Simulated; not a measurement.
# Ge: a listed cell, distorted in several ways

How do energy, forces, pressure and gap of Ge change under moves of single atoms, further strains and shifts, swapped elements, distortions that keep the symmetry? Each case is one self-consistent run.

Computed with an electronic-structure code (DFT PBE, scalar-relativistic, plane waves, PAW, unless a step's input says otherwise).

## (1) The starting structure

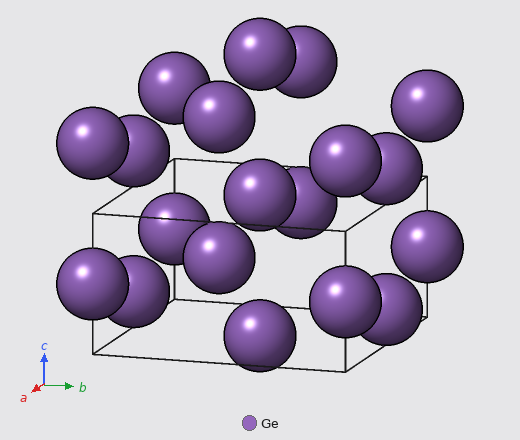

Start, viewed slightly off an axis; germanium purple. 1×1×2 cells are drawn. Atoms on the faces are drawn again on the opposite ones. The cell drawn here is the conventional one.

Structure file:

```
CELL_PARAMETERS angstrom
-2.57449 2.57449 1.39741
2.57449 -2.57449 1.39741
2.57449 2.57449 -1.39741
ATOMIC_POSITIONS crystal
Ge 0.25000 0.75000 0.50000
Ge 0.50000 0.50000 0.00000
```

The structure comes from the Materials Project (structure only).

## (2) A change within the space group

The change: strain xx, yy, zz, yz, xz, xy = +2.8, +2.8, -0.2, +0.0, +0.0, +0.0 %.

input.yaml

```yaml
crystal:
  lattice:
    - [-2.6473220332, 2.6473220332, 1.3950230676]
    - [2.6473220332, -2.6473220332, 1.3950230676]
    - [2.6473220332, 2.6473220332, -1.3950230676]
  atoms:
    - { symbol: Ge, position: [0.25, 0.75, 0.5] }
    - { symbol: Ge, position: [0.5, 0.5, 0.0] }
basis:
  ecutwfc: 420
kpoints:
  mp_grid: { grid: [16, 16, 16] }
hamiltonian:
  xc: pbe
scf:
  occupations: { method: gaussian, width: 0.1 }
output:
  forces: true
  stress: true
  eigenvalues: true
```

Started as:

```console
$ dft run input.yaml --threads 1 --pin off --max-ram 1331MiB --backend cpu --events-out ev --progress --plain --runs-dir out
```

## (3) One element swapped, cell strained: Ge → C, first probe

input.yaml

```yaml
crystal:
  lattice:
    - [-1.9285811424, 1.9285811424, 1.04681858]
    - [1.9285811424, -1.9285811424, 1.04681858]
    - [1.9285811424, 1.9285811424, -1.04681858]
  atoms:
    - { symbol: C, position: [0.25, 0.75, 0.5] }
    - { symbol: C, position: [0.5, 0.5, 0.0] }
basis:
  ecutwfc: 420
kpoints:
  mp_grid: { grid: [10, 10, 10] }
hamiltonian:
  xc: pbe
scf:
  occupations: { method: gaussian, width: 0.1 }
output:
  forces: true
  stress: true
  eigenvalues: true
```

## (4) Substitution of an element, cell strained: Ge → C

Changes to input.yaml since step 3:

```diff
@@ -11,3 +11,3 @@
 kpoints:
-  mp_grid: { grid: [10, 10, 10] }
+  mp_grid: { grid: [22, 22, 22] }
 hamiltonian:
@@ -20 +20,2 @@
   eigenvalues: true
+  populations: true
```

## (5) One atom moved

input.yaml

```yaml
crystal:
  lattice:
    - [-2.574489719, 2.574489719, 1.3974126432]
    - [2.574489719, -2.574489719, 1.3974126432]
    - [2.574489719, 2.574489719, -1.3974126432]
  atoms:
    - { symbol: Ge, position: [0.25, 0.75, 0.5] }
    - { symbol: Ge, position: [0.5263714534, 0.5304149731, 0.0405206512] }
basis:
  ecutwfc: 420
kpoints:
  mp_grid: { grid: [14, 14, 14] }
hamiltonian:
  xc: pbe
scf:
  occupations: { method: gaussian, width: 0.1 }
output:
  forces: true
  stress: true
  eigenvalues: true
```

## (6) Substitution of an element, cell strained: Ge → Pb, first probe

input.yaml

```yaml
crystal:
  lattice:
    - [-2.7349429886, 2.7349429886, 1.6266222738]
    - [2.7349429886, -2.7349429886, 1.6266222738]
    - [2.7349429886, 2.7349429886, -1.6266222738]
  atoms:
    - { symbol: Pb, position: [0.25, 0.75, 0.5] }
    - { symbol: Pb, position: [0.5, 0.5, 0.0] }
basis:
  ecutwfc: 420
kpoints:
  mp_grid: { grid: [6, 6, 6] }
hamiltonian:
  xc: pbe
scf:
  occupations: { method: gaussian, width: 0.1 }
output:
  forces: true
  stress: true
  eigenvalues: true
```

## (7) One element swapped, cell strained: Ge → Pb

Changes to input.yaml since step 6:

```diff
@@ -11,3 +11,3 @@
 kpoints:
-  mp_grid: { grid: [6, 6, 6] }
+  mp_grid: { grid: [16, 16, 16] }
 hamiltonian:
```

## (8) A single atom displaced

input.yaml

```yaml
crystal:
  lattice:
    - [-2.574489719, 2.574489719, 1.3974126432]
    - [2.574489719, -2.574489719, 1.3974126432]
    - [2.574489719, 2.574489719, -1.3974126432]
  atoms:
    - { symbol: Ge, position: [0.1823343491, 0.7357041485, 0.4797668642] }
    - { symbol: Ge, position: [0.5, 0.5, 0.0] }
basis:
  ecutwfc: 420
kpoints:
  mp_grid: { grid: [14, 14, 14] }
hamiltonian:
  xc: pbe
scf:
  occupations: { method: gaussian, width: 0.1 }
output:
  forces: true
  stress: true
  eigenvalues: true
```

## (9) A change within the space group

input.yaml

```yaml
crystal:
  lattice:
    - [-2.686685981, 2.686685981, 1.4163895069]
    - [2.686685981, -2.686685981, 1.4163895069]
    - [2.686685981, 2.686685981, -1.4163895069]
  atoms:
    - { symbol: Ge, position: [0.25, 0.75, 0.5] }
    - { symbol: Ge, position: [0.5, 0.5, 0.0] }
basis:
  ecutwfc: 420
kpoints:
  mp_grid: { grid: [16, 16, 16] }
hamiltonian:
  xc: pbe
scf:
  occupations: { method: gaussian, width: 0.1 }
output:
  forces: true
  stress: true
  eigenvalues: true
```

Q: Predict the outcome of this session. Wanted: for each run, case; energy; pressure; largest force.

**Answer**, as computed:

| step | case | energy (meV/atom) | pressure (GPa) | largest force (eV/Å) | gap on the mesh (eV) |
| --- | --- | --- | --- | --- | --- |
| 2 | a change within the space group | +0.0 | -0.8 | 0.00 | 0.00 |
| 4 | substitution of an element, cell strained: Ge → C | n/a | -52.6 | 0.00 | 0.00 |
| 5 | one atom moved | +27.6* | 3.9 | 0.60 | 0.00 |
| 7 | one element swapped, cell strained: Ge → Pb | n/a | 26.2 | 0.00 | 0.00 |
| 8 | a single atom displaced | +57.1* | 4.8 | 1.04 | 0.00 |
| 9 | a change within the space group | +12.0 | -3.4 | 0.00 | 0.00 |

Energies are counted from step 2, with the smearing taken to zero; a star marks another k mesh, which can shift energies by itself, so starred rows don't rank against the others. Other atoms or functionals have another zero of energy (n/a). A gap of 0.00 means none on the mesh at this level.

In words: Among the distorted cells of the listed formula and level the largest force, 1.04 eV/Å, comes in step 8, shared by 2 atoms. The distorted cells of the listed formula and level show no gap on the mesh. The runs treat Pb without spin-orbit coupling.

Run times: 8 timed runs behind this (PBE single point; inputs of 2 atoms) took 2.1 to 69 s of wall time each (median 21 s), on one thread (processor not recorded). The program was a development build.
